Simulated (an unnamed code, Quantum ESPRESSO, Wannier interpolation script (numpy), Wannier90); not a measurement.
# Fe: intrinsic Hall effects, part 4 of 4

How large a transverse current does the Berry curvature of Fe drive, and how does it follow the filling?

Quantum ESPRESSO and Wannier90; PBE, plane waves, spinors with spin–orbit coupling; Wannier interpolation.

So far. Step 10 (Berry-phase sums): On the meshes from coarse to fine the spin Hall component z:xy at 300 K reads 118, 115 and 111 (hbar/e) S/cm. The last step changes it by about 4 %, in the same direction as the step before and not much less, so it is still drifting.

## (11) Spin Hall conductivity by postw90

Level of this step: PBE plane-wave DFT on spinors with spin-orbit coupling, PseudoDojo norm-conserving fully relativistic potentials; Wannier interpolation, rigid bands, intrinsic parts; majority spin along the axis (Wannier90).

postw90 gives one component by its own formula, as a check of size and sign.

The input, w.win:

```
(the same file with)
berry = true
berry_task = shc
shc_method = qiao
berry_kmesh = 63 63 63
shc_alpha = 1
shc_beta = 2
shc_gamma = 3
kubo_adpt_smr = false
kubo_smr_fixed_en_width = 0.02
fermi_energy_min = 17.3379
fermi_energy_max = 19.3379
fermi_energy_step = 0.1
```

The run is started by

```
$ OMP_NUM_THREADS=1 mpirun -n 16 postw90.x w > shc.out
```

Log:

```text
[excerpt: banners, tables of k-points and intermediate centres left out]
                                    SYSTEM
                                    ------
                              Lattice Vectors (Ang)
                    a_1    -1.420163   1.420163   1.420163
                    a_2     1.420163  -1.420163   1.420163
                    a_3     1.420163   1.420163  -1.420163
                   Unit Cell Volume:      11.45710  (Ang^3)
                        Reciprocal-Space Vectors (Ang^-1)
                    b_1     0.000000   2.212135   2.212135
                    b_2     2.212135   0.000000   2.212135
                    b_3     2.212135   2.212135   0.000000
 *----------------------------------------------------------------------------*
 |   Site       Fractional Coordinate          Cartesian Coordinate (Ang)     |
 +----------------------------------------------------------------------------+
 | fe   1   0.00000   0.00000   0.00000   |    0.00000   0.00000   0.00000    |
 *----------------------------------------------------------------------------*
 *-------------------------------- POSTW90 -----------------------------------*
 |  Number of Wannier Functions               :                18             |
 |  Number of electrons per state             :                 1             |
 |  Scissor shift applied to conduction bands :             0.000             |
 |  Number of valence bands                   :       not defined             |
 |  Fermi energy     :      21 steps from   17.338 to   19.338 eV             |
 |  Output verbosity (1=low, 5=high)          :                 1             |
 |  Timing Level (1=low, 5=high)              :                 1             |
 |  Optimisation (0=memory, 3=speed)          :                 3             |
[... cut ...]
 +----------------------------------------------------------------------------+
 | Completeness relation is fully satisfied [Eq. (B1), PRB 56, 12847 (1997)]  |
 +----------------------------------------------------------------------------+
 |                  b_k Vectors (Ang^-1) and Weights (Ang^2)                  |
 |                  ----------------------------------------                  |
 |            No.         b_k(x)      b_k(y)      b_k(z)        w_b           |
 |            ---        --------------------------------     --------        |
 +----------------------------------------------------------------------------+
 |                           b_k Directions (Ang^-1)                          |
 |                           -----------------------                          |
 |            No.           x           y           z                         |
 |            ---        --------------------------------                     |
 +----------------------------------------------------------------------------+
 Reading restart information from file w.chk :
 written on   at 22:04:51 ... done
 Reading overlaps from w.mmn in get_AA_R
 Reading spin matrices from w.spn in get_SS_R : Created
 Reading spin matrices from w.spn in get_SHC_R : Created
 Reading overlaps from w.mmn in get_SHC_R
 Properties calculated in module  b e r r y
   * Spin Hall Conductivity
     Qiao's SHC (Phys.Rev.B 98.214402)
     Fermi energy scan
 Calculation started
 Interpolation grid: 63 63 63
 Using fixed smearing
       fixed smearing width    0.020 eV
 Output data files related to Spin Hall conductivity:
   * w-shc-fermiscan.dat
 All done: postw90 exiting
```

T = 0 K, mesh [63, 63, 63]. Spin Hall conductivity, z:xy against shift of the Fermi energy, zero at the Fermi energy typed for the model:

```
shift of the Fermi energy (eV)  spin Hall conductivity, z:xy ((hbar/e) S/cm)
                        -1.000                                           517
                        -0.900                                           276
                        -0.800                                          -169
                        -0.700                                          18.1
                        -0.600                                          45.5
                        -0.500                                          42.1
                        -0.400                                          29.5
                        -0.300                                         -72.5
                        -0.200                                            50
                        -0.100                                          47.7
                         0.000                                           166
                         0.100                                          11.4
                         0.200                                           148
                         0.300                                           385
                         0.400                                         -44.2
                         0.500                                         -69.4
                         0.600                                         -81.2
                         0.700                                         -88.9
                         0.800                                         -73.8
                         0.900                                         -40.2
                         1.000                                         -41.1
```

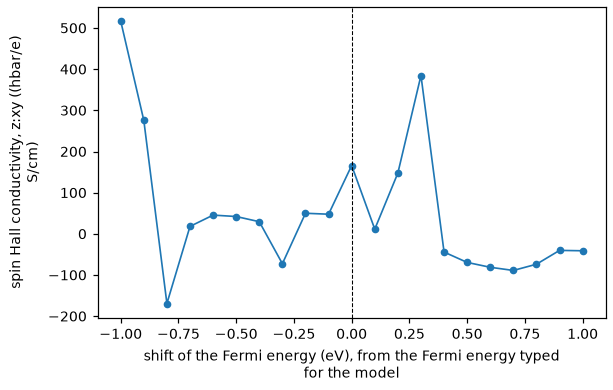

Spin Hall conductivity, z:xy, plotted against shift of the Fermi energy.

The scan is centred on the Fermi energy typed for the model. At zero temperature and on this coarse mesh it is a rough check: at zero shift it gives 166, and the dense sum at 300 K gave 111 for this component.

## (12) A check by hand

The volume an atom is 11.46 Å³, and its cube root, d = 2.25 Å, serves as a length scale. One conductance quantum over that length gives (e²/h)/d = 3.874×10⁻⁵ S / 2.25×10⁻⁸ cm = 1722 S/cm. The computed -715 S/cm is -0.42 of that. For a sample with a resistivity of 50 μΩ cm (σ = 2×10⁴ S/cm, a value assumed for the example) the Hall angle would be -715/20000 = -3.6 %.

## (13) Summary of results

```json
{"state": "ferromagnetic", "anomalous Hall conductivity at 300 K (yz, zx, xy)": "0, 0, -715 S/cm", "anomalous Nernst conductivity at 300 K": "0, 0, 0.2 A/(m K), in doubt", "spin Hall conductivity z:xy (spin:current,field) at 300 K": "111 (hbar/e) S/cm", "Wannier functions": "18, miss along the path 7.1 meV r.m.s. near the Fermi energy"}
```

In words: At 300 K the intrinsic Hall conductivity along the spin axis is -715 S/cm. The spin Hall conductivity z:xy is 111 (hbar/e) S/cm (in doubt, see below). In doubt: the Nernst value (on a common mesh the model from a second program gives 0.0289 against 0.199 for one component) and the spin Hall value (on the coarsest mesh the averaging over the point group removed a part that isn't small against it). A shift of the Fermi energy by ±0.1 eV moves the largest component between -716 and -624 S/cm. The curvature on the map reaches about 14 Å². The search found 1 touching points with a Chern number within 0.2 eV of the Fermi energy; their charges sum to +1, so the list is not whole. In the results only the spin Hall component with the spin along the moments is given; where spin–orbit splittings are small, it also hangs on the damping of close pairs (0.02 eV here). Only the intrinsic part is computed; wherever there are carriers, scattering adds side-jump and skew parts of either sign. The typed magnetic state was kept.

Computed beside measured (counted along the magnetisation):

```
run  computed (S/cm)  measured  ratio
PBE              715      1032   0.69
```

Verdict: The last run gives 0.69 of the measured value, the right size but not more. The cited paper computes 753 S/cm itself, close to the value here, so the miss is not peculiar to this run. The direction of the moments in the measurement isn't matched here. Measured values hold side-jump and skew-scattering parts, disorder and temperature, and differ between samples; the intrinsic part is sensitive to where the functional puts states near the Fermi energy.

[Logs and program files are shortened in this print: banners, set-up blocks, solver, clock and traceback lines can be left out without a mark of their own.]

[Logs are printed without paths, hosts, clocks, repeated set-up lines and the standing remarks that a program may print on its own settings, such as how far it seeks lower states.]

[Hosts, paths, dates, database ids (printed as entryN), source tags and the programs' standing remarks are cut or masked in the printed files.]

[Where a cell is said to come from a database of computed structures, the database is the Materials Project.]

[Lattice constants of own cells that a recipe calls measured were typed without a cited source.]

[This study's Quantum ESPRESSO runs used version 7.5.]
